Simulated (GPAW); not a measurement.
# Te2Mo: convergence and level of theory in optics, part 2 of 2

Aim: to see which settings the spectrum of Te2Mo depends on, and what each costs.

GPAW 26.7.0; DFT, PBE, plane-wave PAW (GPAW data sets), scalar-relativistic, RPA, optical limit.

So far, electronic dielectric constant ε∞, mean over x, y and z (by symmetry where fewer were run): step 4 (dielectric function, RPA) 15.6.

### Step 7. ALDA kernel (continued)

Level of this step: DFT, PBE, plane-wave PAW (GPAW data sets), scalar-relativistic, linear-response TDDFT with the ALDA kernel, optical limit (GPAW).

The runs together. Im ε against photon energy; read off at these points:

```csv
photon energy (eV),base run,ALDA kernel
0.0,0,0
1.0,2.31,2.46
2.0,15.5,15.7
2.9,20.9,21.0
3.0,20.0,19.9
3.7,18.7,18.8
4.0,13.5,13.8
5.0,9.85,9.86
6.0,3.89,3.84
7.0,3.00,2.99
8.0,5.32,5.51
8.3,5.86,6.10
9.0,5.32,5.50
10.0,2.52,2.55
11.0,2.12,2.20
12.0,1.65,1.70
13.0,1.35,1.39
14.0,0.992,1.04
15.0,0.896,0.964
16.0,0.809,0.755
17.0,0.569,0.530
18.0,0.517,0.492
```

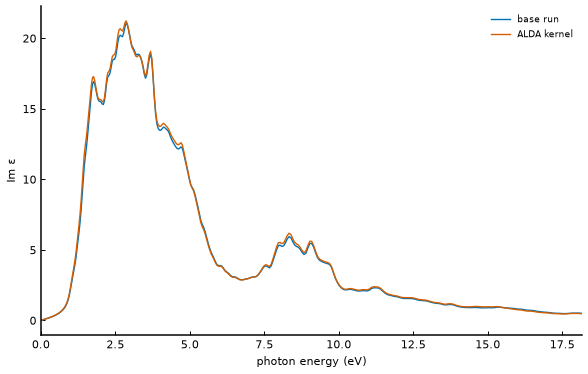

Im ε, plotted against photon energy.

ε∞ along x goes from 18.3 to 18.7, at about the same cost with the bands' step included (this step alone took 2.4 min, against 2.3 min). The two runs hold different numbers of directions, so their times don't compare closely.

### Step 8. Scissors of 1.5 eV

The gap is opened by hand; the transitions move up and the static response falls.

This step: DFT, PBE, plane-wave PAW (GPAW data sets), scalar-relativistic, RPA, optical limit (GPAW 26.7.0).

df.py reads:

```python
from gpaw.response.df import DielectricFunction

df = DielectricFunction('full.gpw', frequencies={'type': 'nonlinear', 'domega0': 0.03, 'omega2': 8},
                        ecut=30,
                        eta=0.1,
                        nbands=74,
                        eshift=1.5,
                        txt='df.txt')
for direction in ['x']:
    df.get_dielectric_function(xc='RPA', direction=direction, filename=f'df_{direction}.csv')
```

Run with:

```console
$ OMP_NUM_THREADS=1 python df.py
```

Numbers of over 12 decimals in the logs are rounded to 6 here.

The program printed:

```text
Using integrator: PointIntegrator
NonLinearFrequencyDescriptor(from 0.000 to 83.625 eV, 524 points)
Nonperiodic BCs:  [False False False]
Using integrator: PointIntegrator
NonLinearFrequencyDescriptor(from 0.000 to 83.625 eV, 524 points)
Nonperiodic BCs:  [False False False]

Calculating chi0 body with:
    Ground state adapter containing:
    Number of spins: 1
    Number of kpoints: 864
    Number of irreducible kpoints: 100
    Number of completely occupied states: 26
    Number of partially occupied states: 26

    Linear response parametrization:
    q_c: [0.0, 0.0, 0.0]
[...]
Calculating chi0 optical extensions with:
    Ground state adapter containing:
    Number of spins: 1
    Number of kpoints: 864
    Number of irreducible kpoints: 100
    Number of completely occupied states: 26
    Number of partially occupied states: 26

    Linear response parametrization:
    Number of frequency points: 524
    Planewave cutoff: 30.0
    Number of bands: 74
    Number of planewaves: 67
    Broadening (eta): 0.1
Integrating chi0 head and wings.

Symmetries of q_c:
    Direct symmetries (Uq -> q): 12
    Indirect symmetries (TUq -> q): 0
In total 12 allowed symmetries.

100 groups of equivalent kpoints. 88.425926% reduction.

Integral kind: spectral function wings
```

Wall time 2.4 min (1 thread of Arm Neoverse V1, shared host); peak memory 0.38 GiB.

Read-outs, printed or worked out from the files:

| Item | Value |
| --- | --- |
| electronic dielectric constant ε∞ along x | 12.44 |
| main peak of Im epsilon, first axis | 4.370 eV |

The runs together. Im ε against photon energy; read off at these points:

```csv
photon energy (eV),base run,scissors of 1.5 eV
0.0,0,0
1.0,2.31,0.142
2.0,15.5,0.547
2.9,20.9,9.54
3.0,20.0,12.0
3.7,18.7,16.8
4.0,13.5,18.9
4.4,12.8,21.1
5.0,9.85,17.4
6.0,3.89,12.4
7.0,3.00,6.41
8.0,5.32,3.09
8.3,5.86,2.92
9.0,5.32,3.83
10.0,2.52,5.44
11.0,2.12,4.13
12.0,1.65,2.16
13.0,1.35,2.03
14.0,0.992,1.54
15.0,0.896,1.14
16.0,0.809,0.924
17.0,0.569,0.936
18.0,0.517,0.715
```

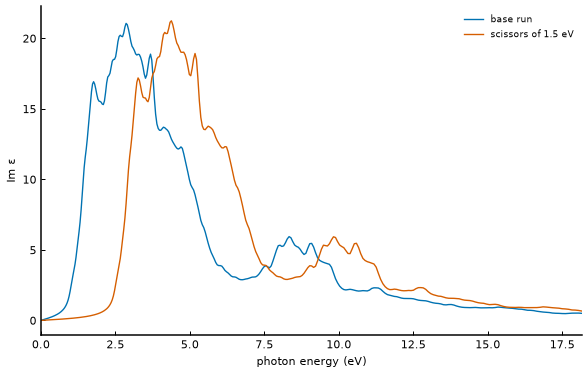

Im ε, plotted against photon energy.

ε∞ along x goes from 18.3 to 12.4, at about the same cost with the bands' step included (this step alone took 2.4 min, against 2.3 min). The two runs hold different numbers of directions, so their times don't compare closely.

### Step 9. Cost and result

Missteps, static runs and runs along another axis are left out of this table.

Times include the step that made the bands; memory is that of the last step alone.

Times are for 1 thread of Arm Neoverse V1, shared host. Results by setting:

```csv
no.,run,electronic dielectric constant ε∞ along x,time,memory (GiB)
1,"dielectric function, RPA",18.34,21 min,0.39
2,"long-range kernel, α = 0.8 with scissors of 1.5 eV",43.41,21 min,0.38
3,ALDA kernel,18.70,21 min,0.76
4,scissors of 1.5 eV,12.44,21 min,0.38
```

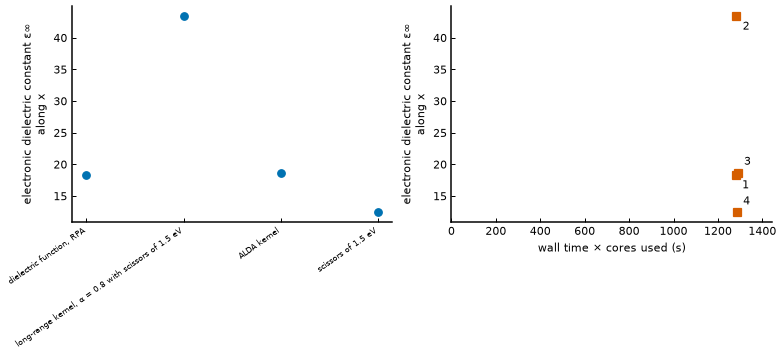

The series as plots; the last panel sets the first result against cost, with the runs numbered as in the table.

### Step 10. Summary of results

```yaml
electronic_dielectric_constant_eps_infinity_mean_over_x_y_and_z_by_symmetry_where_fewer_were_run_rpa: 15.6
```

**Reading.** ε∞, missteps apart, moves most in “long-range kernel, α = 0.8 with scissors of 1.5 eV, E ∥ x” (+137 %), “scissors of 1.5 eV, E ∥ x” (-32 %) and “ALDA kernel, E ∥ x” (+2 %). On the mesh the gap is 0.75 eV and the least direct gap 1.03 eV, so on this mesh the band edges lie at different points. Across the runs of step 9 the electronic dielectric constant ε∞ along x runs from 12.4 (scissors of 1.5 eV) to 43.4 (long-range kernel, α = 0.8 with scissors of 1.5 eV). In the base spectrum excitons and phonon-assisted transitions are missing; PBE gaps are as a rule too small, which pulls the onset down and ε∞ up. Long-range and bootstrap kernels model the attraction of electron and hole only roughly. Spin-orbit coupling is left out although heavy atoms are present. The curves end at 18 eV, about where the summed bands run out. In this version of GPAW the matrix elements of the optical limit are incomplete, which can lower ε − 1 by up to a tenth where first-row anions or d states rule, and shift it by more in d metals. In the base run the sum runs over mesh points 0.17 Å⁻¹ apart with no interpolation, so peaks are partly noise of the mesh; over so small a direct gap single mesh points weigh heavily, so ε∞, n and their changes from run to run can be far off.

[Machine, clock and banner lines and Python warnings are left out of the logs.]

[Logs are printed without paths, hosts, clocks, repeated set-up lines and the standing remarks that a program may print on its own settings, such as how far it seeks lower states.]

[Hosts, paths, dates, database ids (printed as entryN), source tags and the programs' standing remarks are cut or masked in the printed files.]
